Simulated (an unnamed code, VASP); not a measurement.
# Cross-check of CsI between VASP and the unnamed code, part 2 of 2

One calculation is typed for both programs; each brings its own data sets and cutoff. How far apart do they land?

VASP 6.6.1 and the unnamed code.

So far. Step 2 (VASP: band structure, LDA): The run ends at a pressure of -1.37 GPa.

### 5. VASP: band structure, PBE

Level of this step: PBE; plane waves and PAW (Cs_sv, I) (VASP).

The same path points are solved in both programs, so levels can be compared one by one.

File INCAR:

```
SYSTEM = CsI
PREC = Accurate
ENCUT = 350
EDIFF = 1E-06
NELM = 100
ISMEAR = 0
SIGMA = 0.03
LREAL = .FALSE.
ALGO = Normal
GGA = PE
NBANDS = 20
LORBIT = 11
LWAVE = .FALSE.
LCHARG = .FALSE.
KPAR = 4
```

File POSCAR:

```
CsI
1.0
    4.5667000000      0.0000000000      0.0000000000
    0.0000000000      4.5667000000      0.0000000000
    0.0000000000      0.0000000000      4.5667000000
Cs I
1 1
Direct
    0.0000000000      0.0000000000      0.0000000000
    0.5000000000      0.5000000000      0.5000000000
```

File KPOINTS:

```
Automatic mesh
0
Gamma
6 6 6
0 0 0
```

File KPOINTS_OPT:

```
Line mode
10
Line-mode
Reciprocal
  0.00000000   0.00000000   0.00000000 GAMMA
  0.00000000   0.50000000   0.00000000 X

  0.00000000   0.50000000   0.00000000 X
  0.50000000   0.50000000   0.00000000 M

  0.50000000   0.50000000   0.00000000 M
  0.00000000   0.00000000   0.00000000 GAMMA

  0.00000000   0.00000000   0.00000000 GAMMA
  0.50000000   0.50000000   0.50000000 R

  0.50000000   0.50000000   0.50000000 R
  0.00000000   0.50000000   0.00000000 X

  0.50000000   0.50000000   0.00000000 M
  0.50000000   0.50000000   0.50000000 R
```

The projector-augmented-wave data sets are Cs_sv and I (PBE family, release 64).

Command:

```sh
mpirun -np 4 vasp_std
```

Numbers of over 12 decimals in the logs are rounded to 6 here.

The program printed:

```text
[banner, memory and clock lines left out]
running    4 mpi-ranks, on    1 nodes
[...]
LDA part: xc-table for (Slater+PW92), standard interpolation
 POSCAR, INCAR and KPOINTS ok, starting setup
[...]
entering main loop
       N       E                     dE             d eps       ncg     rms          rms(c)
DAV:   1     0.678884135430E+02    0.67888E+02   -0.48002E+03   800   0.492E+02
DAV:   2    -0.987324052110E-01   -0.67987E+02   -0.63352E+02  1060   0.107E+02
DAV:   3    -0.549729050180E+01   -0.53986E+01   -0.53761E+01   996   0.309E+01
DAV:   4    -0.556637639538E+01   -0.69086E-01   -0.69079E-01  1076   0.412E+00
[...]
DAV:  11    -0.542719314143E+01    0.17545E-04   -0.29083E-05   912   0.206E-02    0.152E-02
DAV:  12    -0.542719445580E+01   -0.13144E-05   -0.51678E-06   892   0.996E-03    0.105E-02
DAV:  13    -0.542719396247E+01    0.49332E-06   -0.57695E-07   740   0.373E-03
   1 F= -.54271940E+01 E0= -.54271940E+01  d E =-.126168E-24
 Start KPOINTS_OPT (optional k-point list driver)
k-point batch [1-20\60]
       N       E                     dE             ncg
DAV:   1    -0.423366820618E+03   -0.50444E+04      800
DAV:   2    -0.179089386186E+04   -0.13675E+04     1028
DAV:   3    -0.189758353290E+04   -0.10669E+03     1000
DAV:   4    -0.189893022284E+04   -0.13467E+01     1016
DAV:   5    -0.189893991406E+04   -0.96912E-02      924
DAV:   6    -0.189894021549E+04   -0.30143E-03     1096
DAV:   7    -0.189894021879E+04   -0.32910E-05      824
DAV:   8    -0.189894021890E+04   -0.11134E-06      668
[...]
k-point batch [41-60\60]
       N       E                     dE             ncg
DAV:   1    -0.578429340545E+03   -0.83908E+04      800
DAV:   2    -0.186110737633E+04   -0.12827E+04     1084
DAV:   3    -0.195715565495E+04   -0.96048E+02     1024
DAV:   4    -0.195834266291E+04   -0.11870E+01     1120
DAV:   5    -0.195834706017E+04   -0.43973E-02      988
DAV:   6    -0.195834718242E+04   -0.12224E-03     1144
DAV:   7    -0.195834718345E+04   -0.10362E-05      876
DAV:   8    -0.195834718348E+04   -0.32779E-07      624
```

OUTCAR, selected parts (step 5):

```text
  Total        0.4568750      0.4568750      0.4568750      0.0000000      0.0000000      0.0000000
  in kB        7.6860022      7.6860022      7.6860022      0.0000000      0.0000000      0.0000000
  external PRESSURE =       7.6860022 kB  Pullay stress =       0.0000000 kB

  FREE ENERGIE OF THE ION-ELECTRON SYSTEM (eV)
  ---------------------------------------------------
  free  energy   TOTEN  =        -5.4271939625 eV

  energy  without entropy=       -5.4271939625  energy(sigma->0) =       -5.42719396

[... 3 parts as in an earlier step ...]

[... 1 further part left out ...]
[key lines of the parts left out:]
E-fermi :   1.0234
```

The run ends at a pressure of 0.77 GPa.

### 6. The unnamed code: band structure, PBE

The same cell, functional, mesh and smearing now go to the unnamed code, which takes its cutoff from its data sets.

File input.yaml:

```yaml
crystal:
  lattice:
    - [4.5667, 0.0, 0.0]
    - [0.0, 4.5667, 0.0]
    - [0.0, 0.0, 4.5667]
  atoms:
    - { symbol: Cs, position: [0.0, 0.0, 0.0] }
    - { symbol: I, position: [0.5, 0.5, 0.5] }
hamiltonian:
  xc: pbe
  pseudopotentials: { kind: paw }
kpoints:
  mp_grid: { grid: [6, 6, 6] }
  band_path:
    path:
      - [0.0, 0.0, 0.0]
      - [0.0, 0.11111, 0.0]
      - [0.0, 0.22222, 0.0]
      - [0.0, 0.33333, 0.0]
      - [0.0, 0.44444, 0.0]
      - [0.0, 0.5, 0.0]
      - [0.11111, 0.5, 0.0]
      - [0.22222, 0.5, 0.0]
      - [0.33333, 0.5, 0.0]
      - [0.44444, 0.5, 0.0]
      - [0.5, 0.5, 0.0]
      - [0.38889, 0.38889, 0.0]
      - [0.27778, 0.27778, 0.0]
      - [0.16667, 0.16667, 0.0]
      - [0.05556, 0.05556, 0.0]
      - [0.0, 0.0, 0.0]
      - [0.11111, 0.11111, 0.11111]
      - [0.22222, 0.22222, 0.22222]
      - [0.33333, 0.33333, 0.33333]
      - [0.44444, 0.44444, 0.44444]
      - [0.5, 0.5, 0.5]
      - [0.38889, 0.5, 0.38889]
      - [0.27778, 0.5, 0.27778]
      - [0.16667, 0.5, 0.16667]
      - [0.05556, 0.5, 0.05556]
      - [0.5, 0.5, 0.0]
      - [0.5, 0.5, 0.11111]
      - [0.5, 0.5, 0.22222]
      - [0.5, 0.5, 0.33333]
      - [0.5, 0.5, 0.5]
    npoints: 1
scf:
  occupations: { method: gaussian, width: 0.03 }
  n_extra_bands: 7
output:
  forces: true
  stress: true
  eigenvalues: true
```

Command:

```sh
dft run input.yaml --threads 2 --pin off --max-ram 4608MiB --backend cpu --events-out ev --progress --plain --runs-dir out
```

The program printed:

```text
[...]
Crystal: 2 atoms, lattice volume = 95.237 Å³
Basis set: ecut = 420 eV, 1863 PW (Γ), exchange–correlation on 64×64×64 points (8 copies of the dense FFT grid, shifted against one another)
Bands: 20, of which v1, the nominal top of the filled ones, is band 13 counted from 1 (12 counted from 0)
Symmetry: 48 space group operations
[...]
k-points: 20 of 216
[...]
k-point 0: bands = [... 9 lower, -3.0905, 3.8963, 3.8963, 3.8963, 7.8713, 8.1778, 8.1778, 11.7670, ... 3 higher]
  k-point 1: bands = [... 9 lower, -3.0748, 3.4280, 3.8598, 3.8598, 8.3422, 8.4412, 8.7888, 11.6737, ... 3 higher]
  k-point 2: bands = [... 9 lower, -3.0429, 2.7216, 3.7844, 3.7844, 8.7966, 9.6135, 10.0849, 11.4576, ... 3 higher]
  k-point 19: bands = [... 9 lower, -3.3419, 2.6826, 2.6826, 2.6826, 11.1701, 11.1701, 11.1701, 11.8555, ... 3 higher]
[key lines of the parts left out:]
SCF converged after 6 iterations
Free energy (F): -13186.739125 eV
Fermi energy:    5.926626 eV
P = ⅓ Tr σ = 0.7536 GPa (7.536 kbar)
```

The job ended after 3.5 s (2 threads of Arm Neoverse N1, shared host; peak memory 0.35 GiB; 6.4 s of CPU time).

### 7. Comparison

What differs besides the data sets and the points named for the pairs above, as far as they apply: VASP leaves aspherical gradient terms in its spheres out (LASPH is not set), the unnamed code keeps them. Total energies have different zeros and are not compared.

The two programs side by side:

```
                     quantity  unnamed  VASP  difference
               pressure (GPa)    0.75   0.77       -0.01
gap over the path points (eV)   3.890  3.876      +0.014
```

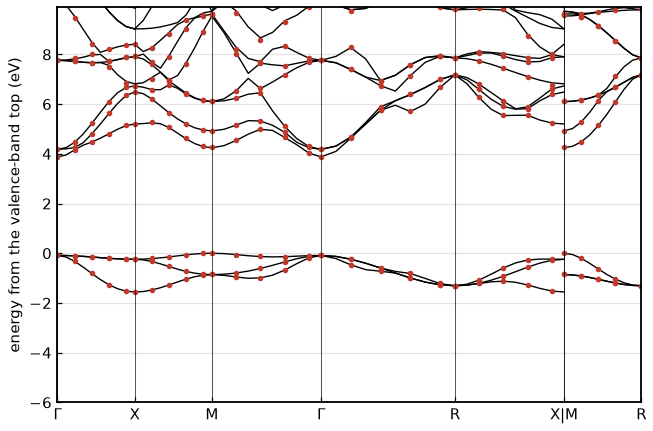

Bands from VASP (lines) and levels from the unnamed code (dots). Dots without a line are higher empty bands that the VASP plot leaves out.

Levels at points of the path, from each program's valence-band top (eV; 4 filled, then empty):

```
k (reciprocal lattice)                                 unnamed                                    VASP
     0.000 0.000 0.000  -7.07 -0.09 -0.09 -0.09 3.89 4.20 4.20  -7.09 -0.09 -0.09 -0.09 3.88 4.18 4.18
     0.000 0.111 0.000  -7.07 -0.32 -0.10 -0.10 4.17 4.27 4.47  -7.08 -0.32 -0.11 -0.11 4.16 4.25 4.46
     0.000 0.222 0.000  -7.05 -0.81 -0.15 -0.15 4.49 4.81 5.22  -7.07 -0.81 -0.15 -0.15 4.47 4.80 5.22
     0.000 0.333 0.000  -7.03 -1.26 -0.20 -0.20 4.82 5.63 6.10  -7.04 -1.27 -0.20 -0.20 4.80 5.62 6.10
     0.000 0.444 0.000  -7.01 -1.52 -0.23 -0.23 5.15 6.36 6.68  -7.03 -1.53 -0.24 -0.24 5.14 6.35 6.67
     0.000 0.500 0.000  -7.01 -1.55 -0.24 -0.24 5.21 6.50 6.74  -7.03 -1.56 -0.24 -0.24 5.20 6.49 6.73
     0.111 0.500 0.000  -7.00 -1.47 -0.33 -0.21 5.26 6.21 6.58  -7.02 -1.48 -0.33 -0.22 5.25 6.21 6.58
     0.222 0.500 0.000  -6.99 -1.27 -0.53 -0.14 5.07 5.66 6.76  -7.01 -1.28 -0.54 -0.15 5.06 5.65 6.77
     0.333 0.500 0.000  -6.98 -1.03 -0.73 -0.06 4.62 5.21 6.42  -7.00 -1.04 -0.73 -0.07 4.60 5.20 6.40
     0.444 0.500 0.000  -6.97 -0.88 -0.84 -0.01 4.30 4.97 6.15  -6.99 -0.88 -0.85 -0.01 4.29 4.95 6.13
```

Among the levels compared (up to four filled and three empty ones at each point), filled levels agree within 19 meV and empty ones within 18 meV. The unnamed code's pressure holds a Pulay correction of 0.01 GPa; VASP's holds none.

### 8. The unnamed code: dielectric response, LDA

The response to a field tests empty states and converges slowly with the mesh.

File input.yaml:

```yaml
crystal:
  lattice:
    - [4.5667, 0.0, 0.0]
    - [0.0, 4.5667, 0.0]
    - [0.0, 0.0, 4.5667]
  atoms:
    - { symbol: Cs, position: [0.0, 0.0, 0.0] }
    - { symbol: I, position: [0.5, 0.5, 0.5] }
hamiltonian:
  xc: lda
  pseudopotentials: { kind: paw }
kpoints:
  mp_grid: { grid: [6, 6, 6] }
scf:
  occupations: { method: fixed }
dielectric:
  method: response
```

The program printed:

```text
[...]
Crystal: 2 atoms, lattice volume = 95.237 Å³
Basis set: ecut = 420 eV, 1863 PW (Γ), exchange–correlation on 64×64×64 points (8 copies of the dense FFT grid, shifted against one another)
Bands: 17, of which v1, the nominal top of the filled ones, is band 13 counted from 1 (12 counted from 0)
Symmetry: 48 space group operations
k-points: 40 of 216 (irreducible under 8 space group operations, time reversal used)
[...]
site 0:
         1.31865   -0.00000    0.00000
         0.00000    1.31865    0.00000
        -0.00000    0.00000    1.31865
    site 1:
        -1.31865    0.00000    0.00000
        -0.00000   -1.31865    0.00000
         0.00000    0.00000   -1.31865
  Z* charge neutrality: 3.692e-3 e pre-enforcement
  solved inside a basis spanned on kpoints, on 6×6×6 k-points, its susceptibility summed on 10×10×10: ε∞ is read to err by 8.5e-3, Z* by 2.0e-2 e (field_mesh: kpoints solves on kpoints); Z* is corrected for what the basis lacks
[key lines of the parts left out:]
SCF converged after 8 iterations
Free energy (F): -12863.855260 eV
Fermi energy:    3.698263 eV
```

Wall time 29 s (2 threads); peak memory 0.54 GiB; 55 s of CPU time.

### 9. VASP: dielectric response, LDA

The same cell, functional (in two slightly different forms) and mesh now go to VASP, with its own data sets and cutoff.

File INCAR:

```
SYSTEM = CsI
PREC = Accurate
ENCUT = 350
EDIFF = 1E-08
NELM = 100
ISMEAR = 0
SIGMA = 0.01
LREAL = .FALSE.
ALGO = Normal
GGA = CA
NBANDS = 14
LORBIT = 11
LWAVE = .FALSE.
LCHARG = .FALSE.
KPAR = 4
LEPSILON = .TRUE.
```

POSCAR is that of step 5.

KPOINTS is that of step 5.

Potentials, in the order of the species: Cs_sv and I (LDA family, release 64).

Command:

```sh
mpirun -np 4 vasp_std
```

The program printed:

```text
[... set-up lines as in an earlier step ...]
 entering main loop
       N       E                     dE             d eps       ncg     rms          rms(c)
DAV:   1     0.713030170424E+02    0.71303E+02   -0.49494E+03   560   0.702E+02
DAV:   2    -0.308990006217E+00   -0.71612E+02   -0.66872E+02   816   0.134E+02
DAV:   3    -0.620890304833E+01   -0.58999E+01   -0.58759E+01   758   0.415E+01
DAV:   4    -0.629121441000E+01   -0.82311E-01   -0.82304E-01   710   0.613E+00
[...]
DAV:  12    -0.614228860302E+01    0.13838E-05   -0.48529E-06   644   0.128E-02    0.212E-03
DAV:  13    -0.614228862183E+01   -0.18809E-07   -0.24451E-07   650   0.272E-03    0.394E-04
DAV:  14    -0.614228862560E+01   -0.37727E-08   -0.10173E-08   502   0.581E-04
   1 F= -.61422886E+01 E0= -.61422886E+01  d E =-.368422E-14
 Linear response reoptimize wavefunctions to high precision
DAV:   1    -0.614228862399E+01    0.16065E-08   -0.38937E-09   656   0.305E-04
DAV:   2    -0.614228862401E+01   -0.21600E-10   -0.16183E-10   334   0.737E-05
 Linear response G [H, r] |phi>, progress :
  Direction:   1
[...]
RMM:  14    -0.703958853736E+00   -0.17654E-06   -0.14912E-09   539   0.285E-05    0.320E-05
RMM:  15    -0.703958996695E+00   -0.14296E-06   -0.16972E-09   428   0.299E-05    0.318E-06
 change of polarisation eV/A/(eV/A) component  2 :    -0.054     1.280     0.087
 dielectric tensor                  component  2 :    -0.103     3.432     0.166
 Linear response to external field, progress :
  Direction:   3
       N       E                     dE             d eps       ncg     rms          rms(c)
RMM:   1    -0.756986415145E+00   -0.75699E+00   -0.19204E+00  2379   0.304E+00
RMM:   2    -0.755544769860E+00    0.14416E-02   -0.15328E-02  1891   0.538E-01    0.179E+00
RMM:   3    -0.674783048424E+00    0.80762E-01   -0.10433E-01  1791   0.131E+00    0.857E-01
RMM:   4    -0.686532659145E+00   -0.11750E-01   -0.92719E-02  1801   0.120E+00    0.193E-01
[...]
RMM:  13    -0.703958686463E+00    0.13624E-05    0.23111E-08  1387   0.855E-05    0.946E-05
RMM:  14    -0.703958852761E+00   -0.16630E-06    0.19214E-09   532   0.275E-05    0.320E-05
RMM:  15    -0.703958992326E+00   -0.13957E-06    0.23709E-09   416   0.287E-05    0.268E-06
 change of polarisation eV/A/(eV/A) component  3 :     0.015     0.018     1.280
 dielectric tensor                  component  3 :     0.029     0.034     3.432
 Born effective charges drift removed
```

Hardware: 4 MPI ranks of AMD EPYC 7R43 (Zen 3), shared host.

From OUTCAR (step 9):

```text
  Total       -0.8131134     -0.8131134     -0.8131134      0.0000000      0.0000000      0.0000000
  in kB      -13.6789967    -13.6789967    -13.6789967      0.0000000      0.0000000      0.0000000
  external PRESSURE =     -13.6789967 kB  Pullay stress =       0.0000000 kB

 MACROSCOPIC STATIC DIELECTRIC TENSOR (including local field effects in DFT)
 ------------------------------------------------------
           3.432468     0.000000     0.000000
           0.000000     3.432468     0.000000
           0.000000    -0.000000     3.432468
 ------------------------------------------------------

[... 2 parts as in an earlier step ...]

[... 1 further part left out ...]
```

### 10. Differences

What differs besides the data sets and the points named for the pairs above, as far as they apply: VASP's response is taken on the typed mesh, the unnamed code refines its own for the field response alone. Total energies have different zeros and are not compared.

Both answers:

```
                                     quantity  unnamed  VASP  difference
                                        ε∞ xx    3.42   3.43     -0.29 %
                                        ε∞ yy    3.42   3.43     -0.29 %
                                        ε∞ zz    3.42   3.43     -0.29 %
Born charge of Cs1 (mean of the diagonal) (e)    1.32   1.32        0.00
 Born charge of I2 (mean of the diagonal) (e)   -1.32  -1.32        0.00
```

### 11. What came out

```yaml
difference_in_gap_over_the_path_points_band_structure_lda: -0.0073 eV
difference_in_gap_over_the_path_points_band_structure_pbe: 0.014 eV
difference_in_eps_infinity_xx_dielectric_response_lda: -0.29 %
```

What this shows: The difference in gap over the path points is 0.014 eV (band structure, PBE), within the 0.08 eV picked in this series as the mark of a large difference. 2 further runs on this material are not shown. Differences of this kind measure data sets and numerical settings, not the functional's error against experiment.

[Lines on the potential files, build, host, timing and source positions are cut from VASP's logs without a mark.]

[Logs are printed without paths, hosts, clocks, repeated set-up lines and the standing remarks that a program may print on its own settings, such as how far it seeks lower states.]

[Hosts, paths, dates, database ids (printed as entryN), source tags and the programs' standing remarks are cut or masked in the printed files.]
